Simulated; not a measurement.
# Electron bands of Na₂Bi₃

A slab with the composition Na₂Bi₃, 9.7 Å thick, a = 3.405 Å in the plane. The bands below were taken from a PBEsol calculation with spin–orbit coupling by the program (a plane-wave cutoff of 420 eV and 12 × 12 × 1 k-points). Zero is the Fermi level.

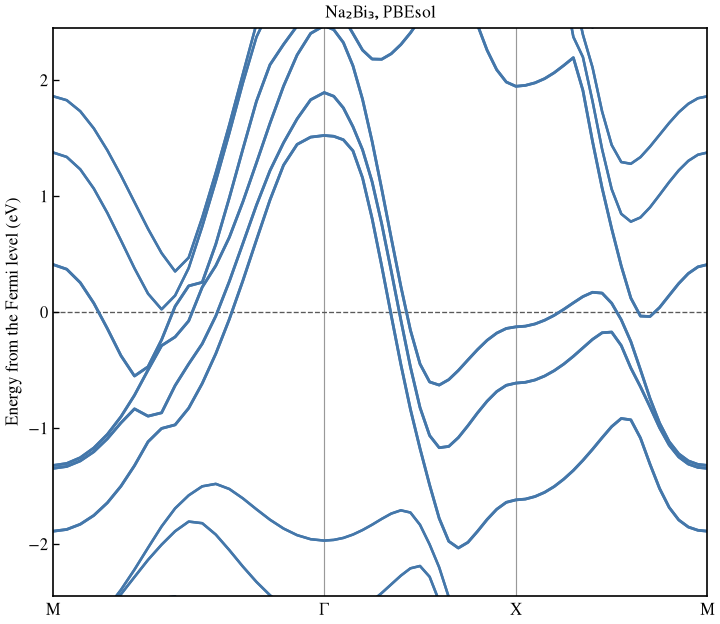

There is no gap: four bands pass through the Fermi level on the path, each holding both spins. The lowest of them runs from −2.04 eV between X and Γ (about 30 % of the way from X) to 1.52 eV at Γ. Another, higher up, runs from −1.35 eV at M to 1.89 eV at Γ.

Cost of the run (SCF and bands, PBEsol, spin-orbit, Na2Bi3, 5 atoms, k-mesh 12×12×1, cutoff 420 eV): 7 min of wall time on 2 threads of Arm Neoverse V1, shared host.
